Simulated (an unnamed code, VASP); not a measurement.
# Cross-check of CaF2 (Fluorite) between VASP and the unnamed code

One calculation is typed for both programs; each brings its own data sets and cutoff. How far apart do they land? The cell comes out of the VASP series on this material, whose earlier steps may have relaxed, scaled or displaced it; both programs get it as it stands.

Program: the unnamed code. Level of theory: plane waves, with VASP 6.6.1 beside it; relaxation of cell and atoms at PBEsol with D3(BJ). Results are calculated unless marked as measured.

**1. Set-up**

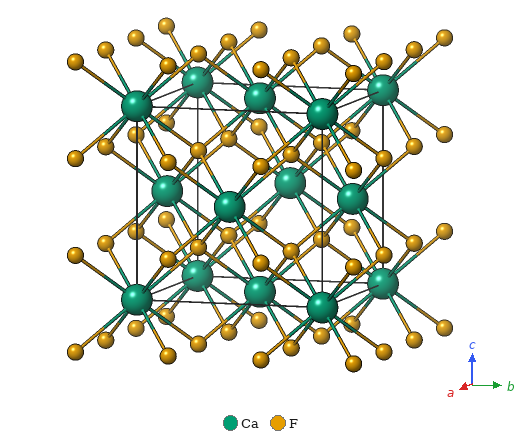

The starting structure, seen slightly off an axis (calcium teal, fluorine orange). This picture shows the conventional cell, with its axes. Some periodic images of atoms are drawn too.

**2. The unnamed code: relaxation of cell and atoms, PBEsol with D3(BJ)**

The unnamed code runs on its default PAW (the set named soft_2) files.

The relaxed volume is the usual yardstick between codes: its relative difference is about their pressure difference at one cell divided by the bulk modulus.

File input.yaml:

```yaml
crystal:
  lattice:
    - [0.0, 2.6950643814, 2.6950643814]
    - [2.6950643814, 0.0, 2.6950643814]
    - [2.6950643814, 2.6950643814, 0.0]
  atoms:
    - { symbol: Ca, position: [0.0, 0.0, 0.0] }
    - { symbol: F, position: [0.75, 0.75, 0.75] }
    - { symbol: F, position: [0.25, 0.25, 0.25] }
hamiltonian:
  xc: pbesol
  pseudopotentials: { kind: paw }
  dispersion: d3bj
kpoints:
  mp_grid: { grid: [8, 8, 8] }
scf:
  occupations: { method: gaussian, width: 0.03 }
relax:
  f_tol: 0.01
  max_steps: 60
  cell: { stress_tol: 0.05 }
output:
  forces: true
  stress: true
  write_density: true
  write_potential: true
  elf: true
  volumetric_format: npy
```

The run is started by

```sh
$ dft run input.yaml --threads 4 --pin off --max-ram 9216MiB --backend cpu --events-out ev --progress --plain --runs-dir out
```

Numbers of over 12 decimals in the logs are rounded to 6 here.

The log of the run:

```text
Engine: dft, aarch64-unknown-linux-gnu
Pseudopotentials: kind: paw
Pseudopotential: Ca, paw, valence charge 10, recommended cutoff 420 eV (normal), Ca.paw
Pseudopotential: F, paw, valence charge 7, recommended cutoff 420 eV (normal), F.paw
Functional definition: PBEsol
  exchange = pbesol_x
  correlation = pbesol_c
Crystal: 3 atoms, lattice volume = 39.151 Å³
Basis set: ecut = 420 eV, 749 PW (Γ), exchange–correlation on 54×54×54 points (8 copies of the dense FFT grid, shifted against one another)
Bands: 16, of which v1, the nominal top of the filled ones, is band 12 counted from 1 (11 counted from 0)
Symmetry: 48 space group operations
Space group: Fm-3m (ITA 225), of the structure as read, at distance tolerance 3.4e-5 Å
k-points: 29 of 512
Non-local potential: Ca, projectors of the file, l = 0: 3, l = 1: 2, l = 2: 2
Non-local potential: F, projectors of the file, l = 0: 2, l = 1: 2, l = 2: 1
PAW form: soft (Blöchl's): semilocal exchange-correlation on the pseudo side does not see the compensation charge
PAW frozen core: Ca, regenerated for the run's functional, and the local potential with it (the file was generated under x = pbe(κ = 0.804, μ = 0.219515), c = pbe(β = 0.066725))
PAW frozen core: F, regenerated for the run's functional, and the local potential with it (the file was generated under x = pbe(κ = 0.804, μ = 0.219515), c = pbe(β = 0.066725))
PAW one-centre angular grid: Ca, 110 points (default); XC on 64 Gauss nodes
PAW one-centre angular grid: F, 110 points (default); XC on 64 Gauss nodes
Initial density: superposition of atomic densities (neutral atoms: chi_scale 0, normalization atom), corrected by the library's trained network
Initial wavefunctions: pseudopotential atomic-orbital guess
Functional: x = pbesol(κ = 0.804, μ = 0.123457), c = pbesol(β = 0.046)
SCF iter   1: F=—  HF=-3401.343967 eV  |F-HF|=—  |Δ(HF+E_count)|=         —  Δρ=1.37e-2  dr2=4.54e-2  ethr=1.77e-3  ⟨swp⟩=6.6  Hψ=2874  notcnv=0
preconditioner: auto → none  [insulator: Δε(μ)=7.186 eV  Ē_g=18.421 eV  σ=0.030 eV  W_gap=1.00  n_scr=14 (ndim 8)  ℏωp=27.8 eV  f_vac=0.110  D(μ)=0.00/eV (n_scr^D=0)  ε∞_Penn≈3.3]
SCF iter   2: F=—  HF=-3401.331116 eV  |F-HF|=—  |Δ(HF+E_count)|=   1.29e-2  Δρ=5.66e-3  dr2=6.73e-3  ethr=1.89e-4  ⟨swp⟩=2.1  Hψ=1126  notcnv=0
SCF iter   3: F=—  HF=-3401.329065 eV  |F-HF|=—  |Δ(HF+E_count)|=   2.05e-3  Δρ=8.06e-4  dr2=1.78e-4  ethr=2.80e-5  ⟨swp⟩=2.0  Hψ=796  notcnv=0
SCF iter   4: F=—  HF=-3401.329091 eV  |F-HF|=—  |Δ(HF+E_count)|=   2.58e-5  Δρ=2.76e-4  dr2=8.63e-6  ethr=7.40e-7  ⟨swp⟩=3.0  Hψ=811  notcnv=0
SCF iter   5: F=—  HF=-3401.328988 eV  |F-HF|=—  |Δ(HF+E_count)|=   1.03e-4  Δρ=4.32e-5  dr2=5.55e-7  ethr=3.60e-8  ⟨swp⟩=3.0  Hψ=812  notcnv=0
SCF iter   6: F=-3401.328988 eV  HF=-3401.328988 eV  |F-HF|=5.94e-9  |Δ(HF+E_count)|=   1.07e-7  Δρ=5.82e-6  dr2=8.43e-9  ethr=4.17e-10  ⟨swp⟩=7.9  Hψ=2759  notcnv=0
SCF 1 converged in 6 iterations: F = -3401.328988 eV  dr2 = 8.43e-9
  greatest PAW one-centre occupation: 0.996 electrons in one spin orbital (limit 2), on the Ca atom at site 0 (counted from 0), in its partial waves of l = 0
relax step   1: F+E_penalty+E_count = -3401.32898839 eV  Δ(F+E_penalty+E_count) = +0.000e0 eV  max|allowed force component| = 6.939e-18 eV/Å  Δτ_max = 0.0000 Å  P = -0.370 GPa  Ω = 39.151 Å³  (6 SCF iters, dr2 threshold 1.00e-7 eV, accepted)
[...]
relax step   2: F+E_penalty+E_count = -3401.32966316 eV  Δ(F+E_penalty+E_count) = -6.748e-4 eV  max|allowed force component| = 1.927e-17 eV/Å  Δτ_max = 0.0000 Å  P = -0.056 GPa  Ω = 39.026 Å³  energy of the carried Pulay correction = +5.087e-4 eV  (4 SCF iters, dr2 threshold 3.00e-7 eV, accepted)
[...]
relax step   3: F+E_penalty+E_count = -3401.32975817 eV  Δ(F+E_penalty+E_count) = -9.501e-5 eV  max|allowed force component| = 2.005e-17 eV/Å  Δτ_max = 0.0000 Å  P = -0.000 GPa  Ω = 39.004 Å³  energy of the carried Pulay correction = +5.997e-4 eV  (4 SCF iters, dr2 threshold 7.93e-9 eV, accepted)
[...]
relax step   4: F+E_penalty+E_count = -3401.32935756 eV  Δ(F+E_penalty+E_count) = +4.006e-4 eV  max|allowed force component| = 3.007e-17 eV/Å  Δτ_max = 0.0000 Å  P = -0.031 GPa  Ω = 39.004 Å³  stress off target by 3.09e-2 GPa  SCF on the basis re-selected at this cell (its energy is not comparable with the rows above)  (5 SCF iters)
basis re-selected at this cell: Δ(F+E_penalty+E_count) = +4.006e-4 eV, ΔP = -0.031 GPa vs the last step (what re-selecting the basis moved, of the pressure what is left beyond the Pulay correction that the steps carried, after the strain that the cell walked since its last selection, with what the two solves' SCF thresholds leave and, on support functions, any second-order correction that the steps lacked; it is no m [...]
SCF converged after 5 iterations
Free energy (F): -3401.329358 eV
Harris-Foulkes:  -3401.329358 eV  (|F-HF|=1.05e-11)
Internal energy: -3401.329358 eV  (E = F + TS)
E sigma→0 (E₀):  -3401.329358 eV
Fermi energy:    7.323889 eV
--- Per-component energies (eV) ---
  E_band       = -176.972075
  E_kinetic    = 693.439996
  E_local      = -1749.930868  (includes V_loc(G=0)·N_el)
  E_nonlocal   = 212.055929
  E_hartree    = 619.982094
  E_xc         = -295.016166
  E_vxc        = -375.723669  (∫ρ·V_xc dr)
  E_paw        = -1224.381733  (= ΣΔE_a)
  E_vpaw       = -196.781650  (= ΣTr[D̂ρ^β])
  E_aug_tail   = 0.004022  (compensation charges beyond the density's cutoff)
  E_ewald      = -1657.239694
  E_disp       = -0.446617  (pairwise vdW)
  E_core_change = 0.203680  (= ΣΔE_core)
  E_smearing   = -0.000000  (= −TS)
  E_closure    = 0.000000  (closes the sum)
  Σ components = -3401.329358   (vs F -3401.329358, Δ=0.00e0)
--- Forces (eV/Å), atoms counted from 1 ---
  atom   1  Ca    -0.00000000     0.00000000     0.00000000
  atom   2  F      0.00000000     0.00000000     0.00000000
  atom   3  F     -0.00000000    -0.00000000    -0.00000000
  max |Σ_I F_I| component: 1.16e-17 eV/Å
--- Stress (GPa, compression-positive) ---
       -0.030883      -0.000000      -0.000000
       -0.000000      -0.030883      -0.000000
       -0.000000      -0.000000      -0.030883
  P = ⅓ Tr σ = -0.0309 GPa (-0.309 kbar)
--- Band table (eV; the first three rows and the last of 29) ---
  k-point 0: bands = [... 8 lower, 1.3598, 3.3746, 3.3746, 3.3746, 11.0081, 12.9314, 12.9314, 15.2137]
  k-point 1: bands = [... 8 lower, 1.5025, 3.1805, 3.2980, 3.2980, 11.4199, 12.9699, 12.9699, 15.0501]
  k-point 2: bands = [... 8 lower, 1.8423, 2.7748, 3.1035, 3.1035, 12.3377, 13.0600, 13.0600, 14.7872]
  k-point 28: bands = [... 8 lower, 2.5390, 2.5390, 3.3356, 3.5417, 12.1298, 13.5801, 13.8050, 13.8050]
--- Relaxed structure (3 steps of the walk, 3 accepted, 1 SCFs on fresh bases) ---
  F+E_penalty+E_count = -3401.32935756 eV   max|allowed force component| = 3.007e-17 eV/Å   (the final SCF, on the basis selected at the relaxed cell)
  cell:  # Å, volume = 39.0040 Å³
    - [0, 2.691698, 2.691698]
    - [2.691698, 0, 2.691698]
    - [2.691698, 2.691698, 0]
  atoms:
    - { symbol: Ca, position: [0, 0, 0] }
    - { symbol: F, position: [0.75, 0.75, 0.75] }
    - { symbol: F, position: [0.25, 0.25, 0.25] }
```

Run time: 2 s. Hardware: 4 threads of Arm Neoverse V1, shared host; peak memory 0.31 GiB; 5.3 s of CPU time.

**3. VASP: relaxation of cell and atoms, PBEsol with D3(BJ)**

The same cell, functional, mesh and smearing now go to VASP, with its own data sets and cutoff.

Lines of VASP's logs that name or quote its potential files are left out.

File INCAR:

```
SYSTEM = CaF2
PREC = Accurate
ENCUT = 520
EDIFF = 1E-06
NELM = 100
ISMEAR = 0
SIGMA = 0.03
LREAL = .FALSE.
ALGO = Normal
GGA = PS
IVDW = 12
NBANDS = 18
LORBIT = 11
LWAVE = .FALSE.
LCHARG = .FALSE.
KPAR = 2
IBRION = 2
NSW = 50
ISIF = 3
EDIFFG = -0.01
```

File POSCAR:

```
CaF2
1.0
    0.0000000000      2.6950643814      2.6950643814
    2.6950643814      0.0000000000      2.6950643814
    2.6950643814      2.6950643814      0.0000000000
Ca F
1 2
Direct
    0.0000000000      0.0000000000      0.0000000000
    0.7500000000      0.7500000000      0.7500000000
    0.2500000000      0.2500000000      0.2500000000
```

File KPOINTS:

```
Automatic mesh
0
Gamma
8 8 8
0 0 0
```

The projector-augmented-wave data sets are Ca_sv and F (PBE family, release 64).

The run is started by

```sh
$ mpirun -np 2 vasp_std
```

The log of the run:

```text
[banner, memory and clock lines left out]
running    2 mpi-ranks, on    1 nodes
 distrk:  each k-point on    1 cores,    2 groups
 distr:  one band on    1 cores,    1 groups

 POSCAR found type information on POSCAR CaF
 POSCAR found :  2 types and       3 ions
|                                                                             |
|               ----> ADVICE to this user running VASP <----                  |
|                                                                             |
|     You enforced a specific xc type in the INCAR file but a different       |
|     [... a line on the potential file left out ...]
|     I HOPE YOU KNOW WHAT YOU ARE DOING!                                     |
|                                                                             |

 LDA part: xc-table for (Slater+PW92), standard interpolation
 POSCAR, INCAR and KPOINTS ok, starting setup
 FFT: planning ... GRIDC
 FFT: planning ... GRID_SOFT
 FFT: planning ... GRID
 WAVECAR not read
 entering main loop
       N       E                     dE             d eps       ncg     rms          rms(c)
DAV:   1     0.212962532531E+03    0.21296E+03   -0.13552E+04  1044   0.137E+03
DAV:   2    -0.845926047269E+01   -0.22142E+03   -0.21427E+03  1278   0.363E+02
DAV:   3    -0.186290964503E+02   -0.10170E+02   -0.10141E+02  1130   0.824E+01
DAV:   4    -0.189738454718E+02   -0.34475E+00   -0.34440E+00  1712   0.121E+01
DAV:   5    -0.189764803844E+02   -0.26349E-02   -0.26348E-02  1160   0.118E+00    0.736E+00
DAV:   6    -0.178936751847E+02    0.10828E+01   -0.47502E+00  1080   0.155E+01    0.301E+00
DAV:   7    -0.178815801951E+02    0.12095E-01   -0.13507E-01  1244   0.344E+00    0.164E+00
DAV:   8    -0.178901809097E+02   -0.86007E-02   -0.31615E-02  1280   0.200E+00    0.178E-01
DAV:   9    -0.178931299191E+02   -0.29490E-02   -0.70066E-03  1264   0.598E-01    0.136E-01
DAV:  10    -0.178937816921E+02   -0.65177E-03   -0.13264E-03  1114   0.295E-01    0.158E-02
DAV:  11    -0.178937917006E+02   -0.10008E-04   -0.46512E-05  1428   0.571E-02    0.715E-03
DAV:  12    -0.178937971129E+02   -0.54124E-05   -0.12210E-05  1228   0.272E-02    0.406E-03
DAV:  13    -0.178937968583E+02    0.25468E-06   -0.28188E-06  1162   0.136E-02
   1 F= -.18338552E+02 E0= -.18338552E+02  d E =-.183386E+02
 curvature:   0.00 expect dE= 0.000E+00 dE for cont linesearch  0.000E+00
 trial: gam= 0.00000 g(F)=  0.223E-46 g(S)=  0.105E-05 ort = 0.000E+00 (trialstep = 0.100E+01)
 search vector abs. value=  0.105E-05
 reached required accuracy - stopping structural energy minimisation
```

OUTCAR, selected parts (step 3):

```text
ion  position               nearest neighbor table
   1  0.000  0.000  0.000-   2 2.33   2 2.33   2 2.33   2 2.33   3 2.33   3 2.33   3 2.33   3 2.33

  LATTYP: Found a face centered cubic cell.
 ALAT       =     5.3901287628

 Subroutine GETGRP returns: Found 48 space group operations
 (whereof 48 operations were pure point group operations)

The static configuration has the point symmetry O_h .

 Found     29 irreducible k-points:

   k-points           NKPTS =     29   k-points in BZ     NKDIM =     29   number of bands    NBANDS=     18

   dimension x,y,z NGX =    28 NGY =   28 NGZ =   28
   dimension x,y,z NGXF=    56 NGYF=   56 NGZF=   56

   ENCUT  =  520.0 eV  38.22 Ry    6.18 a.u.   7.09  7.09  7.09*2*pi/ulx,y,z

   NELECT =      24.0000    total number of electrons

 k-points in reciprocal lattice and weights: Automatic mesh
   0.00000000  0.00000000  0.00000000       0.002
   0.12500000  0.00000000  0.00000000       0.016
   0.25000000  0.00000000  0.00000000       0.016
   0.37500000  0.00000000  0.00000000       0.016
   0.50000000  0.00000000  0.00000000       0.008
   0.12500000  0.12500000  0.00000000       0.012
   0.25000000  0.12500000  0.00000000       0.047
   0.37500000  0.12500000  0.00000000       0.047
   0.50000000  0.12500000  0.00000000       0.047
[...]
-0.37500000  0.50000000  0.12500000       0.023
  -0.25000000  0.50000000  0.25000000       0.012

 average (electrostatic) potential at core
       1 -45.2208       2 -76.5963       3 -76.5963

 E-fermi :  -0.6578

 k-point     1 :       0.0000    0.0000    0.0000
  band No.  band energies     occupation
    ...
      8      -3.1426      2.00000
      9      -3.1426      2.00000
     10      -1.1322      2.00000
     11      -1.1322      2.00000
     12      -1.1322      2.00000
     13       6.4554      0.00000
     14       8.4002      0.00000
     15       8.4002      0.00000
     16      10.6728      0.00000
     17      10.6728      0.00000
    ...

 k-point     2 :       0.1250    0.0000    0.0000
  band No.  band energies     occupation
    ...
      8      -3.0661      2.00000
      9      -2.9992      2.00000
     10      -1.3267      2.00000
     11      -1.2091      2.00000
     12      -1.2091      2.00000
     13       6.8673      0.00000
     14       8.4386      0.00000
     15       8.4386      0.00000
     16      10.5105      0.00000
     17      10.6274      0.00000
    ...

 k-point     3 :       0.2500    0.0000    0.0000
  band No.  band energies     occupation
    ...
      8      -2.8666      2.00000
      9      -2.6600      2.00000
     10      -1.7327      2.00000
     11      -1.4030      2.00000
     12      -1.4030      2.00000
     13       7.7873      0.00000
     14       8.5284      0.00000
     15       8.5284      0.00000
     16      10.2469      0.00000
     17      10.5179      0.00000
    ...

 Edisp (eV)   -0.44476

  Total       0.00466     0.00466     0.00466    -0.00000     0.00000    -0.00000
  in kB       0.19069     0.19069     0.19069    -0.00000     0.00000    -0.00000
  external pressure =        0.19 kB  Pullay stress =        0.00 kB

  energy-cutoff  :      520.00
  volume of cell :       39.15
      direct lattice vectors                 reciprocal lattice vectors
     0.000000000  2.695064381  2.695064381    -0.185524325  0.185524325  0.185524325
     2.695064381  0.000000000  2.695064381     0.185524325 -0.185524325  0.185524325
     2.695064381  2.695064381  0.000000000     0.185524325  0.185524325 -0.185524325

 POSITION                                       TOTAL-FORCE (eV/Angst)
 -----------------------------------------------------------------------------------
      0.00000      0.00000      0.00000         0.000000      0.000000      0.000000
      4.04260      4.04260      4.04260        -0.000000     -0.000000     -0.000000
      1.34753      1.34753      1.34753         0.000000      0.000000      0.000000
 -----------------------------------------------------------------------------------
    total drift:                                0.000000      0.000000      0.000000

  FREE ENERGIE OF THE ION-ELECTRON SYSTEM (eV)
  ---------------------------------------------------
  free  energy   TOTEN  =       -18.3385522267 eV

  energy  without entropy=      -18.3385522267  energy(sigma->0) =      -18.33855223

 reached required accuracy - stopping structural energy minimisation

 total charge
# of ion       s       p       d       tot
------------------------------------------
    1        2.024   5.874   0.239   8.136
    2        1.732   4.383   0.000   6.114
    3        1.732   4.383   0.000   6.114
--------------------------------------------------
tot          5.487  14.639   0.239  20.365

[... 3 further parts left out ...]
```

**4. Differences**

Known differences besides the PAW data sets themselves: both relaxations stop at a tolerance, which leaves soft axes loose, and VASP keeps its plane-wave basis; the cutoff is 420 eV in the unnamed code and 520 eV in VASP; the unnamed code makes its cores anew for this functional, VASP keeps those of its PBE data sets; VASP leaves aspherical gradient terms in its spheres out (LASPH is not set), the unnamed code keeps them; the unnamed code adds a Pulay correction to the stress that steers its cell, VASP none. Total energies have different zeros and are not compared.

Both answers:

| quantity | unnamed code | VASP | difference |
| --- | --- | --- | --- |
| volume (Å³) | 39.00 | 39.15 | -0.37 % |
| edge a after relaxation, in the typed setting (Å) | 3.807 | 3.811 | -0.13 % |

The walks stopped with -0.03 GPa left in the unnamed code and 0.02 GPa in VASP; each walk ends within a tolerance, so the volume difference is uncertain by about these residues over the bulk modulus, most in soft cells.

**5. Summary of results**

```
difference in volume (relaxation of cell and atoms, PBEsol with D3(BJ)) : -0.37 %
```

In words: The difference in volume is -0.37 % (relaxation of cell and atoms, PBEsol with D3(BJ)), within the 1.2 % picked in this series as the mark of a large difference, as far as the stopping tolerances let one tell. Differences of this kind measure data sets and numerical settings, not the functional's error against experiment.

[Lines on the potential files, build, host, timing and source positions are cut from VASP's logs without a mark.]

[Logs are printed without paths, hosts, clocks, repeated set-up lines and the standing remarks that a program may print on its own settings, such as how far it seeks lower states.]

[Hosts, paths, dates, database ids (printed as entryN), source tags and the programs' standing remarks are cut or masked in the printed files.]
